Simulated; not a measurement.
**Geometry relaxation of Zn$_{4}$O$_{5}$ (part 6 of 6)**

Zn$_{4}$O$_{5}$ (slab, 27 atoms in the cell); DFT PBE+D3(BJ), scalar-relativistic, plane waves, PAW, no spin polarisation; cutoff 420 eV, 3×3×1 k-mesh, Gaussian smearing of 0.05 eV. The structure derives from an entry of the Crystallography Open Database. The input holds or restrains some coordinates. It belongs to a series of runs on one base structure; here: 1 O3 a cell, tilted, over a top O site.

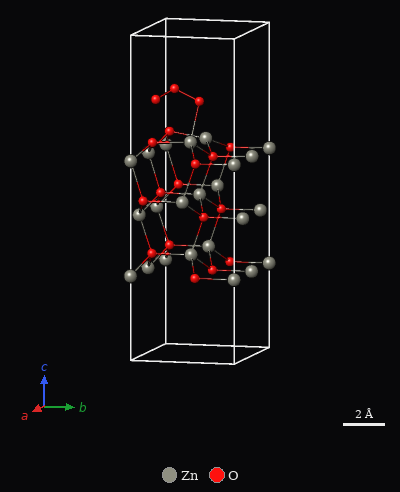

The geometry at step 26 of the log (ball-and-stick view of the cell of the calculation, with the vacuum cut short, seen slightly off an axis).

Trajectory as extended XYZ, continued:
```
27
Lattice="6.5095 0.0000 0.0000 0.0000 5.2564 0.0000 0.0000 0.0000 26.2385" Properties=species:S:1:pos:R:3:forces:R:3 step=24 energy=-48336.21687
Zn    3.2547    5.2479    8.0000   -0.0009  -1.3429   1.1353
Zn    0.0000    5.2479    8.0000   -0.0011  -1.3444   1.1390
O     3.2547    3.2564    8.0000    0.0005   0.7165   0.1248
O     0.0000    3.2564    8.0000    0.0013   0.7184   0.1211
Zn    4.8821    2.6197    8.9396    0.0063   0.6713  -0.8045
Zn    1.6274    2.6197    8.9396   -0.0103   0.6717  -0.7911
O     4.8821    0.6282    8.9396   -0.0016   0.0648  -0.9799
O     1.6274    0.6282    8.9396    0.0103   0.0653  -0.9793
Zn    4.8821    5.2479   10.8187    0.0314  -0.1676   0.2691
Zn    1.6274    5.2479   10.8187   -0.0056  -0.1856   0.2346
O     4.8821    3.2564   10.8187    0.0324   0.0925   0.2151
O     1.6274    3.2564   10.8187   -0.0613   0.0479   0.3106
Zn   -0.0102    2.6182   11.7291    0.0020   0.0013   0.0012
Zn    3.2610    2.6123   11.7106    0.0014   0.0020   0.0019
O     0.0030    0.6284   11.7290    0.0000  -0.0013   0.0047
O     3.2562    0.6263   11.7328   -0.0010  -0.0009   0.0021
Zn    0.0285    5.2659   13.6855   -0.0006  -0.0009  -0.0040
Zn    3.2225    5.2605   13.6832   -0.0055  -0.0075  -0.0106
O    -0.0212    3.2753   13.6499    0.0029   0.0059   0.0014
O     3.2479    3.2784   13.6100   -0.0017   0.0021   0.0006
Zn    1.6197    2.4729   14.2689    0.0059   0.0106  -0.0022
Zn    4.8602    2.5813   14.4943   -0.0038   0.0076  -0.0004
O     1.6312    0.6275   14.5475   -0.0059  -0.0087   0.0145
O     4.8792    0.6487   14.4176    0.0107  -0.0015   0.0146
O     5.5005    1.0602   16.6344   -0.0243  -0.0273   0.0190
O     4.5194    1.7104   17.0967    0.0375  -0.0120  -0.0428
O     4.2847    2.8902   16.4571   -0.0169   0.0227   0.0047
27
Lattice="6.5095 0.0000 0.0000 0.0000 5.2564 0.0000 0.0000 0.0000 26.2385" Properties=species:S:1:pos:R:3:forces:R:3 step=25 energy=-48336.21803
Zn    3.2547    5.2479    8.0000   -0.0009  -1.3447   1.1345
Zn    0.0000    5.2479    8.0000   -0.0009  -1.3461   1.1380
O     3.2547    3.2564    8.0000    0.0005   0.7168   0.1256
O     0.0000    3.2564    8.0000    0.0012   0.7187   0.1218
Zn    4.8821    2.6197    8.9396    0.0067   0.6720  -0.8078
Zn    1.6274    2.6197    8.9396   -0.0104   0.6725  -0.7942
O     4.8821    0.6282    8.9396   -0.0016   0.0646  -0.9753
O     1.6274    0.6282    8.9396    0.0097   0.0650  -0.9751
Zn    4.8821    5.2479   10.8187    0.0314  -0.1662   0.2688
Zn    1.6274    5.2479   10.8187   -0.0080  -0.1847   0.2335
O     4.8821    3.2564   10.8187    0.0350   0.0940   0.2215
O     1.6274    3.2564   10.8187   -0.0618   0.0502   0.3141
Zn   -0.0099    2.6189   11.7298    0.0020   0.0039  -0.0024
Zn    3.2610    2.6126   11.7107   -0.0001   0.0038  -0.0041
O     0.0029    0.6291   11.7301   -0.0004  -0.0019   0.0079
O     3.2560    0.6268   11.7333   -0.0001  -0.0023   0.0064
Zn    0.0288    5.2685   13.6870    0.0178  -0.0017  -0.0119
Zn    3.2207    5.2618   13.6838   -0.0169  -0.0020  -0.0133
O    -0.0198    3.2785   13.6504   -0.0072  -0.0064   0.0027
O     3.2476    3.2805   13.6094    0.0057  -0.0037   0.0022
Zn    1.6206    2.4756   14.2707    0.0026   0.0013  -0.0006
Zn    4.8603    2.5844   14.4940    0.0028   0.0227  -0.0125
O     1.6305    0.6301   14.5524   -0.0027  -0.0053   0.0023
O     4.8785    0.6514   14.4169   -0.0008  -0.0084   0.0074
O     5.4619    1.0257   16.6244   -0.0116   0.0010   0.0107
O     4.4905    1.6929   17.0798    0.0003  -0.0086  -0.0179
O     4.2919    2.8901   16.4530    0.0077  -0.0046   0.0176
27
Lattice="6.5095 0.0000 0.0000 0.0000 5.2564 0.0000 0.0000 0.0000 26.2385" Properties=species:S:1:pos:R:3:forces:R:3 step=26 energy=-48336.21893
Zn    3.2547    5.2479    8.0000   -0.0010  -1.3462   1.1340
Zn    0.0000    5.2479    8.0000   -0.0006  -1.3477   1.1370
O     3.2547    3.2564    8.0000    0.0005   0.7171   0.1266
O     0.0000    3.2564    8.0000    0.0010   0.7190   0.1226
Zn    4.8821    2.6197    8.9396    0.0073   0.6728  -0.8114
Zn    1.6274    2.6197    8.9396   -0.0104   0.6732  -0.7976
O     4.8821    0.6282    8.9396   -0.0015   0.0644  -0.9709
O     1.6274    0.6282    8.9396    0.0085   0.0648  -0.9718
Zn    4.8821    5.2479   10.8187    0.0314  -0.1657   0.2683
Zn    1.6274    5.2479   10.8187   -0.0103  -0.1849   0.2290
O     4.8821    3.2564   10.8187    0.0390   0.0948   0.2258
O     1.6274    3.2564   10.8187   -0.0623   0.0515   0.3170
Zn   -0.0096    2.6191   11.7301    0.0009   0.0060  -0.0026
Zn    3.2612    2.6124   11.7104   -0.0013   0.0056  -0.0048
O     0.0029    0.6293   11.7314   -0.0013  -0.0038   0.0056
O     3.2557    0.6269   11.7334   -0.0002  -0.0048   0.0031
Zn    0.0303    5.2685   13.6869    0.0201  -0.0027  -0.0093
Zn    3.2174    5.2609   13.6823   -0.0133  -0.0001  -0.0078
O    -0.0186    3.2786   13.6511   -0.0078  -0.0095   0.0023
O     3.2481    3.2800   13.6092    0.0040  -0.0071   0.0026
Zn    1.6219    2.4752   14.2724    0.0019   0.0006   0.0002
Zn    4.8609    2.5858   14.4943    0.0047   0.0181  -0.0009
O     1.6298    0.6298   14.5571   -0.0033  -0.0019  -0.0062
O     4.8773    0.6516   14.4138   -0.0037  -0.0082   0.0040
O     5.3987    0.9672   16.6204   -0.0140   0.0264  -0.0015
O     4.4382    1.6586   17.0588   -0.0085   0.0322  -0.0265
O     4.3025    2.8818   16.4535    0.0202  -0.0640   0.0335
27
Lattice="6.5095 0.0000 0.0000 0.0000 5.2564 0.0000 0.0000 0.0000 26.2385" Properties=species:S:1:pos:R:3:forces:R:3 step=27 energy=-48336.21923
Zn    3.2547    5.2479    8.0000   -0.0011  -1.3465   1.1339
Zn    0.0000    5.2479    8.0000   -0.0004  -1.3480   1.1368
O     3.2547    3.2564    8.0000    0.0005   0.7171   0.1269
O     0.0000    3.2564    8.0000    0.0010   0.7190   0.1229
Zn    4.8821    2.6197    8.9396    0.0074   0.6731  -0.8127
Zn    1.6274    2.6197    8.9396   -0.0104   0.6733  -0.7991
O     4.8821    0.6282    8.9396   -0.0015   0.0644  -0.9702
O     1.6274    0.6282    8.9396    0.0083   0.0648  -0.9716
Zn    4.8821    5.2479   10.8187    0.0316  -0.1673   0.2649
Zn    1.6274    5.2479   10.8187   -0.0103  -0.1865   0.2234
O     4.8821    3.2564   10.8187    0.0401   0.0921   0.2274
O     1.6274    3.2564   10.8187   -0.0622   0.0483   0.3207
Zn   -0.0096    2.6186   11.7299    0.0002   0.0037  -0.0031
Zn    3.2613    2.6119   11.7101   -0.0011   0.0035  -0.0036
O     0.0029    0.6286   11.7314   -0.0019  -0.0031   0.0034
O     3.2556    0.6261   11.7332   -0.0001  -0.0033   0.0015
Zn    0.0316    5.2646   13.6851    0.0102  -0.0026  -0.0052
Zn    3.2168    5.2573   13.6805   -0.0046  -0.0014  -0.0048
O    -0.0188    3.2744   13.6519   -0.0022  -0.0024   0.0026
O     3.2492    3.2761   13.6100   -0.0005  -0.0029   0.0034
Zn    1.6225    2.4714   14.2723    0.0023   0.0038  -0.0011
Zn    4.8615    2.5825   14.4965    0.0030   0.0115  -0.0014
O     1.6300    0.6259   14.5561   -0.0035  -0.0008  -0.0005
O     4.8776    0.6477   14.4114   -0.0031  -0.0057   0.0047
O     5.3862    0.9483   16.6165    0.0128  -0.0025  -0.0084
O     4.4274    1.6416   17.0538   -0.0212   0.0310  -0.0086
O     4.3046    2.8699   16.4578    0.0068  -0.0327   0.0178
```

Key numbers:

| quantity | value |
| --- | --- |
| outcome | converged under the restraints of the input |
| electrons treated | 234 |
| free energy | −48336.2192 eV |
| vacuum level above the Fermi level, top face | 5.83 eV |
| vacuum level above the Fermi level, bottom face | 5.02 eV |
| Fermi energy | −1.064 eV |
| gap on the k-point mesh | 0.19 eV |
| final volume | 897.79 Å³ |
| vacuum level above the Fermi level (upper face) | 5.83 eV |
| largest force (length of the vector) at the end, held atoms and coordinates included | 1.763 eV/Å |
| hardware | 8 threads of Intel Xeon @ 2.50GHz (Skylake/Cascade Lake), 32 GiB of memory available, shared host |
| wall time | 6.1 min (CPU time 47 min) |
| peak memory | 3 GiB |

Remarks:

The electronic state found may not be the lowest one. Notes on the run: the exchange-correlation potential is rough where the density is thin.
